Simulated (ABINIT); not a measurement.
# Beyond one shot: Mg2Si (Fm-3m), part 3 of 3

Aim: iterate the self-energy on Mg2Si (Fm-3m) and follow the gap from cycle to cycle.

ABINIT 10.8.3; PBE and many-body steps on it, plane waves. Known limits of the many-body steps: not at the basis limit; mesh may overstate the screening; coarse k mesh.

So far. Step 11 (QSGW, cycle 3): Against the cycle before, the gap moves by +0.001 eV.

**14. QSGW, cycle 4**

This step: QSGW on PBE, plane waves, norm-conserving pseudopotentials.

run.abi reads:

```
acell 3*1.0 Angstrom
rprim 
  -0.000000000000 3.175000000000 3.175000000000
  3.175000000000 -0.000000000000 3.175000000000
  3.175000000000 3.175000000000 -0.000000000000
ntypat 2
znucl 12 14
natom 3
typat 1 1 2
xred 
  0.250000000000 0.250000000000 0.250000000000
  0.750000000000 0.750000000000 0.750000000000
  0.000000000000 0.000000000000 0.000000000000
pp_dirpath "pseudos"
pseudos "Mg.upf, Si.upf"
ecut 38
ngkpt 4 4 4
nshiftk 1
shiftk 0 0 0
kptopt 1
chksymbreak 0
istwfk *1
occopt 1
irdwfk 1
optdriver 4
nband 157
gwcalctyp 28
ecutsigx 38
symsigma 0
nkptgw 8
kptgw 
  0.0000000000 0.0000000000 0.0000000000
  0.2500000000 0.0000000000 0.0000000000
  0.5000000000 0.0000000000 0.0000000000
  0.2500000000 0.2500000000 0.0000000000
  0.5000000000 0.2500000000 0.0000000000
  -0.2500000000 0.2500000000 0.0000000000
  0.5000000000 0.5000000000 0.0000000000
  -0.2500000000 0.5000000000 0.2500000000
bdgw 
  9 18
  9 18
  9 18
  9 18
  9 18
  9 18
  9 18
  9 18
ecuteps 6
irdscr 1
ppmodel 1
irdqps 1
rhoqpmix 0.3
indata_prefix "in"
outdata_prefix "out"
tmpdata_prefix "tmp"
```

The run is started by

```
$ OMP_NUM_THREADS=1 mpirun -n 4 abinit run.abi > log
```

The program printed:

```text
.Version 10.8.3 of ABINIT. v10.8.2 released Aug 2026.

 Symmetries : space group Fm -3 m (#225); Bravais cF (face-center cubic)
[... echo of the input left out ...]
== DATASET  1 ==================================================================
-   mpi_nproc: 4, omp_nthreads: 1 (-1 if OMP is not activated)

--- !DatasetInfo
iteration_state: {dtset: 1, }
dimensions: {natom: 3, nkpt: 8, mband: 157, nsppol: 1, nspinor: 1, nspden: 1, mpw: 4909, }
cutoff_energies: {ecut:  38.0, pawecutdg:  -1.0, }
[...]
.  kptgw no:  3; Maximum DeltaE = (   0.020  -0.000) for band index:  1
[...]
.  kptgw no:  7; Maximum DeltaE = (   0.012   0.000) for band index:  1
.  kptgw no:  8; Maximum DeltaE = (   0.015   0.000) for band index:  1

== END DATASET(S) ==============================================================
================================================================================

 -outvars: echo values of variables after computation  --------
           etotal      0.0000000000E+00
            nband         157
             nkpt           8
          spgroup         225
 [... the other variables as echoed above ...]

 Calculation completed.
```

The job ended after 8.1 min (4 MPI ranks of Intel Xeon 6975P-C (Granite Rapids), shared host; peak memory 1.9 GiB).

This step gave:

```
quasiparticle gap on the mesh                         : 0.774 eV
gap of the density functional on the mesh             : 0.2028 eV
k of the valence top                                  : 0, 0, 0
k of the conduction bottom                            : 0.5, 0.5, 0
least direct quasiparticle gap on the computed points : 2.554 eV
```

Against the cycle before, the gap moves by −0.029 eV.

**15. Screening, 4×4×4 mesh, 157 bands, screening to 163.3 eV**

This step: RPA screening on PBE, plane waves, norm-conserving pseudopotentials.

run.abi reads:

```
acell 3*1.0 Angstrom
rprim 
  -0.000000000000 3.175000000000 3.175000000000
  3.175000000000 -0.000000000000 3.175000000000
  3.175000000000 3.175000000000 -0.000000000000
ntypat 2
znucl 12 14
natom 3
typat 1 1 2
xred 
  0.250000000000 0.250000000000 0.250000000000
  0.750000000000 0.750000000000 0.750000000000
  0.000000000000 0.000000000000 0.000000000000
pp_dirpath "pseudos"
pseudos "Mg.upf, Si.upf"
ecut 38
ngkpt 4 4 4
nshiftk 1
shiftk 0 0 0
kptopt 1
chksymbreak 0
istwfk *1
occopt 1
irdwfk 1
optdriver 3
nband 157
ecuteps 6
inclvkb 2
awtr 1
symchi 1
gwcalctyp 28
mbpt_sciss 0.713 eV
nqptdm 1
qptdm 
  0 0 0
indata_prefix "in"
outdata_prefix "out"
tmpdata_prefix "tmp"
```

The program printed:

```text
.Version 10.8.3 of ABINIT. v10.8.2 released Aug 2026.

 Symmetries : space group Fm -3 m (#225); Bravais cF (face-center cubic)
[... echo of the input left out ...]
== DATASET  1 ==================================================================
-   mpi_nproc: 4, omp_nthreads: 1 (-1 if OMP is not activated)

--- !DatasetInfo
iteration_state: {dtset: 1, }
dimensions: {natom: 3, nkpt: 8, mband: 157, nsppol: 1, nspinor: 1, nspden: 1, mpw: 4909, }
cutoff_energies: {ecut:  38.0, pawecutdg:  -1.0, }
[...]
[... chi0 elements left out ...]
 For q-point:  0.000010 0.000020 0.000030
  dielectric constant =  21.9621
  dielectric constant without local fields =  24.5997

  Average fulfillment of the sum rule on Im[epsilon] for q-point    1 :     63.37  [%]
[... wings left out ...]
== END DATASET(S) ==============================================================
================================================================================

 -outvars: echo values of variables after computation  --------
           etotal      0.0000000000E+00
            nband         157
             nkpt           8
          spgroup         225
 [... the other variables as echoed above ...]

 Calculation completed.
```

The job ended after 13 s (4 MPI ranks; peak memory 1.6 GiB).

This step gave:

| Property | Result |
| --- | --- |
| ε∞ with local fields, on this mesh, along the program's q direction | 21.96 |
| the same without local fields | 24.60 |
| plasma frequency | 22.74 eV |
| plane waves in the screening matrix | 307 |

This screening uses the functional's bands under a rigid shift, the mean opening of the cycle before.

**16. Screening, 4×4×4 mesh, 157 bands, screening to 163.3 eV**

This step: RPA screening on PBE from quasiparticle energies and orbitals, plane waves, norm-conserving pseudopotentials.

run.abi, as its differences from that of step 15:

```diff
@@ -30,7 +30,13 @@
 symchi 1
+irdqps 1
 gwcalctyp 28
-mbpt_sciss 0.713 eV
-nqptdm 1
+nqptdm 7
 qptdm 
-  0 0 0
+  0.2500000000 0.0000000000 0.0000000000
+  0.5000000000 0.0000000000 0.0000000000
+  0.2500000000 0.2500000000 0.0000000000
+  0.5000000000 0.2500000000 0.0000000000
+  -0.2500000000 0.2500000000 0.0000000000
+  0.5000000000 0.5000000000 0.0000000000
+  -0.2500000000 0.5000000000 0.2500000000
 indata_prefix "in"
```

mrgscr.stdin reads:

```
2
merged
q0_SCR
out_SCR
1
```

The run is started by

```
$ OMP_NUM_THREADS=1 mpirun -n 4 abinit run.abi > log; mrgscr < mrgscr.stdin
```

The program printed:

```text
.Version 10.8.3 of ABINIT. v10.8.2 released Aug 2026.

 Symmetries : space group Fm -3 m (#225); Bravais cF (face-center cubic)
[... echo of the input left out ...]
== DATASET  1 ==================================================================
-   mpi_nproc: 4, omp_nthreads: 1 (-1 if OMP is not activated)

--- !DatasetInfo
iteration_state: {dtset: 1, }
dimensions: {natom: 3, nkpt: 8, mband: 157, nsppol: 1, nspinor: 1, nspden: 1, mpw: 4909, }
cutoff_energies: {ecut:  38.0, pawecutdg:  -1.0, }
[...]
q-point number  1        q = ( 0.250000, 0.000000, 0.000000) [r.l.u.]
--------------------------------------------------------------------------------
[... chi0 elements left out ...]
  Average fulfillment of the sum rule on Im[epsilon] for q-point    2 :     70.88  [%]

--------------------------------------------------------------------------------
  q-point number  2        q = ( 0.500000, 0.000000, 0.000000) [r.l.u.]
--------------------------------------------------------------------------------
[... chi0 elements left out ...]
  Average fulfillment of the sum rule on Im[epsilon] for q-point    3 :     67.31  [%]

 [... 5 further q-points ...]
```

The job ended after 73 s (4 MPI ranks; peak memory 1.6 GiB; 4.9 min of CPU time).

Numbers from this step:

```
plasma frequency                    : 22.74 eV
plane waves in the screening matrix : 307
```

This screening reads the quasiparticle levels of the cycle before.

**17. QSGW, cycle 5**

This step: QSGW on PBE, plane waves, norm-conserving pseudopotentials.

run.abi, as its differences from that of step 16:

```diff
@@ -24,12 +24,10 @@
 irdwfk 1
-optdriver 3
+optdriver 4
 nband 157
-ecuteps 6
-inclvkb 2
-awtr 1
-symchi 1
-irdqps 1
 gwcalctyp 28
-nqptdm 7
-qptdm 
+ecutsigx 38
+symsigma 0
+nkptgw 8
+kptgw 
+  0.0000000000 0.0000000000 0.0000000000
   0.2500000000 0.0000000000 0.0000000000
@@ -41,2 +39,16 @@
   -0.2500000000 0.5000000000 0.2500000000
+bdgw 
+  9 18
+  9 18
+  9 18
+  9 18
+  9 18
+  9 18
+  9 18
+  9 18
+ecuteps 6
+irdscr 1
+ppmodel 1
+irdqps 1
+rhoqpmix 0.3
 indata_prefix "in"
```

The run is started by

```
$ OMP_NUM_THREADS=1 mpirun -n 4 abinit run.abi > log
```

The program printed:

```text
.Version 10.8.3 of ABINIT. v10.8.2 released Aug 2026.

 Symmetries : space group Fm -3 m (#225); Bravais cF (face-center cubic)
[... echo of the input left out ...]
== DATASET  1 ==================================================================
-   mpi_nproc: 4, omp_nthreads: 1 (-1 if OMP is not activated)

--- !DatasetInfo
iteration_state: {dtset: 1, }
dimensions: {natom: 3, nkpt: 8, mband: 157, nsppol: 1, nspinor: 1, nspden: 1, mpw: 4909, }
cutoff_energies: {ecut:  38.0, pawecutdg:  -1.0, }
[...]
.  kptgw no:  3; Maximum DeltaE = (   0.010   0.000) for band index:  1
[...]
.  kptgw no:  7; Maximum DeltaE = (   0.012  -0.002) for band index: 10
.  kptgw no:  8; Maximum DeltaE = (   0.006   0.001) for band index:  1

== END DATASET(S) ==============================================================
================================================================================

 -outvars: echo values of variables after computation  --------
           etotal      0.0000000000E+00
            nband         157
             nkpt           8
          spgroup         225
 [... the other variables as echoed above ...]

 Calculation completed.
```

Run time: 8.1 min. Hardware: 4 MPI ranks; peak memory 1.9 GiB.

This step gave:

```yaml
quasiparticle_gap_on_the_mesh: 0.7560 eV
gap_of_the_density_functional_on_the_mesh: 0.2028 eV
k_of_the_valence_top: 0, 0, 0
k_of_the_conduction_bottom: 0.5, 0.5, 0
least_direct_quasiparticle_gap_on_the_computed_points: 2.544 eV
```

Against the cycle before, the gap moves by −0.018 eV.

**18. Screening, 4×4×4 mesh, 157 bands, screening to 163.3 eV**

This step: RPA screening on PBE, plane waves, norm-conserving pseudopotentials.

run.abi reads:

```
acell 3*1.0 Angstrom
rprim 
  -0.000000000000 3.175000000000 3.175000000000
  3.175000000000 -0.000000000000 3.175000000000
  3.175000000000 3.175000000000 -0.000000000000
ntypat 2
znucl 12 14
natom 3
typat 1 1 2
xred 
  0.250000000000 0.250000000000 0.250000000000
  0.750000000000 0.750000000000 0.750000000000
  0.000000000000 0.000000000000 0.000000000000
pp_dirpath "pseudos"
pseudos "Mg.upf, Si.upf"
ecut 38
ngkpt 4 4 4
nshiftk 1
shiftk 0 0 0
kptopt 1
chksymbreak 0
istwfk *1
occopt 1
irdwfk 1
optdriver 3
nband 157
ecuteps 6
inclvkb 2
awtr 1
symchi 1
gwcalctyp 28
mbpt_sciss 0.701 eV
nqptdm 1
qptdm 
  0 0 0
indata_prefix "in"
outdata_prefix "out"
tmpdata_prefix "tmp"
```

The program printed:

```text
.Version 10.8.3 of ABINIT. v10.8.2 released Aug 2026.

 Symmetries : space group Fm -3 m (#225); Bravais cF (face-center cubic)
[... echo of the input left out ...]
== DATASET  1 ==================================================================
-   mpi_nproc: 4, omp_nthreads: 1 (-1 if OMP is not activated)

--- !DatasetInfo
iteration_state: {dtset: 1, }
dimensions: {natom: 3, nkpt: 8, mband: 157, nsppol: 1, nspinor: 1, nspden: 1, mpw: 4909, }
cutoff_energies: {ecut:  38.0, pawecutdg:  -1.0, }
[...]
[... chi0 elements left out ...]
 For q-point:  0.000010 0.000020 0.000030
  dielectric constant =  22.0376
  dielectric constant without local fields =  24.6903

  Average fulfillment of the sum rule on Im[epsilon] for q-point    1 :     63.35  [%]
[... wings left out ...]
== END DATASET(S) ==============================================================
================================================================================

 -outvars: echo values of variables after computation  --------
           etotal      0.0000000000E+00
            nband         157
             nkpt           8
          spgroup         225
 [... the other variables as echoed above ...]

 Calculation completed.
```

Wall time 15 s (4 MPI ranks); peak memory 1.5 GiB.

Numbers from this step:

```
ε∞ with local fields, on this mesh, along the program's q direction : 22.04
the same without local fields                                       : 24.69
plasma frequency                                                    : 22.74 eV
plane waves in the screening matrix                                 : 307
```

This screening uses the functional's bands under a rigid shift, the mean opening of the cycle before.

**19. Screening, 4×4×4 mesh, 157 bands, screening to 163.3 eV**

This step: RPA screening on PBE from quasiparticle energies and orbitals, plane waves, norm-conserving pseudopotentials.

run.abi, as its differences from that of step 18:

```diff
@@ -30,7 +30,13 @@
 symchi 1
+irdqps 1
 gwcalctyp 28
-mbpt_sciss 0.701 eV
-nqptdm 1
+nqptdm 7
 qptdm 
-  0 0 0
+  0.2500000000 0.0000000000 0.0000000000
+  0.5000000000 0.0000000000 0.0000000000
+  0.2500000000 0.2500000000 0.0000000000
+  0.5000000000 0.2500000000 0.0000000000
+  -0.2500000000 0.2500000000 0.0000000000
+  0.5000000000 0.5000000000 0.0000000000
+  -0.2500000000 0.5000000000 0.2500000000
 indata_prefix "in"
```

mrgscr.stdin is that of step 16.

The run is started by

```
$ OMP_NUM_THREADS=1 mpirun -n 4 abinit run.abi > log; mrgscr < mrgscr.stdin
```

The program printed:

```text
.Version 10.8.3 of ABINIT. v10.8.2 released Aug 2026.

 Symmetries : space group Fm -3 m (#225); Bravais cF (face-center cubic)
[... echo of the input left out ...]
== DATASET  1 ==================================================================
-   mpi_nproc: 4, omp_nthreads: 1 (-1 if OMP is not activated)

--- !DatasetInfo
iteration_state: {dtset: 1, }
dimensions: {natom: 3, nkpt: 8, mband: 157, nsppol: 1, nspinor: 1, nspden: 1, mpw: 4909, }
cutoff_energies: {ecut:  38.0, pawecutdg:  -1.0, }
[...]
q-point number  1        q = ( 0.250000, 0.000000, 0.000000) [r.l.u.]
--------------------------------------------------------------------------------
[... chi0 elements left out ...]
  Average fulfillment of the sum rule on Im[epsilon] for q-point    2 :     70.86  [%]

--------------------------------------------------------------------------------
  q-point number  2        q = ( 0.500000, 0.000000, 0.000000) [r.l.u.]
--------------------------------------------------------------------------------
[... chi0 elements left out ...]
  Average fulfillment of the sum rule on Im[epsilon] for q-point    3 :     67.29  [%]

 [... 5 further q-points ...]
```

The job ended after 75 s (4 MPI ranks; peak memory 1.6 GiB).

Numbers from this step:

```
plasma frequency                    : 22.74 eV
plane waves in the screening matrix : 307
```

This screening reads the quasiparticle levels of the cycle before.

**20. QSGW, cycle 6**

This step: QSGW on PBE, plane waves, norm-conserving pseudopotentials.

run.abi, as its differences from that of step 19:

```diff
@@ -24,12 +24,10 @@
 irdwfk 1
-optdriver 3
+optdriver 4
 nband 157
-ecuteps 6
-inclvkb 2
-awtr 1
-symchi 1
-irdqps 1
 gwcalctyp 28
-nqptdm 7
-qptdm 
+ecutsigx 38
+symsigma 0
+nkptgw 8
+kptgw 
+  0.0000000000 0.0000000000 0.0000000000
   0.2500000000 0.0000000000 0.0000000000
@@ -41,2 +39,16 @@
   -0.2500000000 0.5000000000 0.2500000000
+bdgw 
+  9 18
+  9 18
+  9 18
+  9 18
+  9 18
+  9 18
+  9 18
+  9 18
+ecuteps 6
+irdscr 1
+ppmodel 1
+irdqps 1
+rhoqpmix 0.3
 indata_prefix "in"
```

The run is started by

```
$ OMP_NUM_THREADS=1 mpirun -n 4 abinit run.abi > log
```

The program printed:

```text
.Version 10.8.3 of ABINIT. v10.8.2 released Aug 2026.

 Symmetries : space group Fm -3 m (#225); Bravais cF (face-center cubic)
[... echo of the input left out ...]
== DATASET  1 ==================================================================
-   mpi_nproc: 4, omp_nthreads: 1 (-1 if OMP is not activated)

--- !DatasetInfo
iteration_state: {dtset: 1, }
dimensions: {natom: 3, nkpt: 8, mband: 157, nsppol: 1, nspinor: 1, nspden: 1, mpw: 4909, }
cutoff_energies: {ecut:  38.0, pawecutdg:  -1.0, }
[...]
.  kptgw no:  3; Maximum DeltaE = (   0.005  -0.000) for band index:  1
[...]
.  kptgw no:  7; Maximum DeltaE = (   0.005  -0.001) for band index:  1
.  kptgw no:  8; Maximum DeltaE = (   0.005  -0.000) for band index:  1

== END DATASET(S) ==============================================================
================================================================================

 -outvars: echo values of variables after computation  --------
           etotal      0.0000000000E+00
            nband         157
             nkpt           8
          spgroup         225
 [... the other variables as echoed above ...]

 Calculation completed.
```

Run time: 8.4 min. Hardware: 4 MPI ranks; peak memory 1.9 GiB; 34 min of CPU time.

This step gave:

```
quasiparticle gap on the mesh                         : 0.7470 eV
gap of the density functional on the mesh             : 0.2028 eV
k of the valence top                                  : 0, 0, 0
k of the conduction bottom                            : 0.5, 0.5, 0
least direct quasiparticle gap on the computed points : 2.535 eV
```

Against the cycle before, the gap moves by −0.009 eV.

**21. The runs together**

Times are wall times on 4 MPI ranks of Intel Xeon 6975P-C (Granite Rapids), shared host, good to a factor of about two. A run's time includes the screening step that it read.

```
          run   mesh  bands  screening cutoff (eV)  DFT gap (eV)  gap on the mesh (eV)  direct (eV)  ε∞ used     time
         G0W0  4×4×4    157                  163.3         0.203                 0.625        2.341    27.71  1.9 min
QSGW, cycle 1  4×4×4    157                  163.3         0.203                 0.769        2.500    27.71  9.6 min
QSGW, cycle 2  4×4×4    157                  163.3         0.203                 0.802        2.554    22.22  9.5 min
QSGW, cycle 3  4×4×4    157                  163.3         0.203                 0.803        2.569    21.91  9.6 min
QSGW, cycle 4  4×4×4    157                  163.3         0.203                 0.774        2.554    21.85  9.6 min
QSGW, cycle 5  4×4×4    157                  163.3         0.203                 0.756        2.544    21.96  9.5 min
QSGW, cycle 6  4×4×4    157                  163.3         0.203                 0.747        2.535    22.04  9.9 min
```

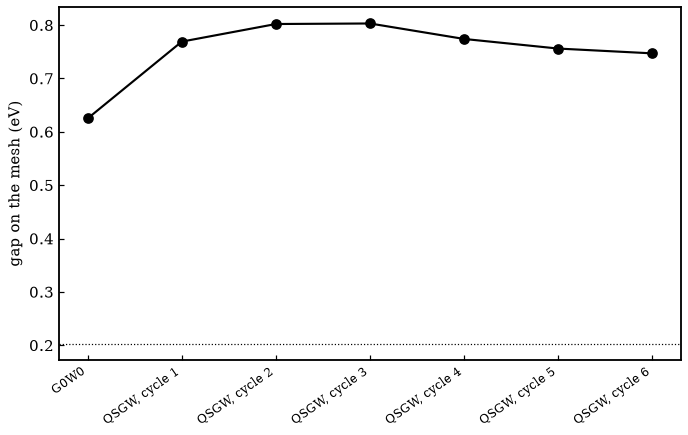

The gap through the cycles; the dotted line is the starting gap.

**22. Results**

```
G0W0          : 0.625 eV
QSGW, cycle 1 : 0.769 eV
QSGW, cycle 2 : 0.802 eV
QSGW, cycle 3 : 0.803 eV
QSGW, cycle 4 : 0.774 eV
QSGW, cycle 5 : 0.756 eV
QSGW, cycle 6 : 0.747 eV
known limits  : not at the basis limit; mesh may overstate the screening; coarse k mesh
```

What this shows: Only the bands that the input lists are updated; the others, empty or deep, keep the functional's energies or take a rigid shift. QSGW ends at 0.75 eV, +0.12 eV from G0W0, after 6 cycles that took 56 min beside the first screening; the last moved the gap by 0.009 eV. Bands and cutoff are finite, so the gap is not at the basis limit. The miss can reach some tenths of an eV and take either sign; the mesh is an error of its own. The 4×4×4 mesh is coarse for this cell, which bears on the long-range parts of exchange and screening. For the PBE start: The RPA ε∞ on this mesh reaches over 25; with a narrow direct gap a coarse mesh can overstate it, and the correction is then too small. In the updated screening the q = 0 part is built from Kohn-Sham bands under a rigid shift, the other q from the quasiparticle levels.

[Paths, hosts, dates, memory and timing lines, banners, echoed tables and standing remarks are left out of the program output.]

[Logs are printed without paths, hosts, clocks, repeated set-up lines and the standing remarks that a program may print on its own settings, such as how far it seeks lower states.]

[Runs of the session that timed out or met a known fault of the program may be left out.]

[Hosts, paths, dates, database ids (printed as entryN), source tags and the programs' standing remarks are cut or masked in the printed files.]

[G0W0 gaps are taken among the corrected bands and points alone; a level outside them can change the order at an edge.]

[Where the unnamed code stands beside ABINIT at settings called matched, ABINIT's density can come from a denser mesh and the files from another edition; pairs whose starting gaps differed by over 0.03 eV were left out, so agreement reads better than it is.]
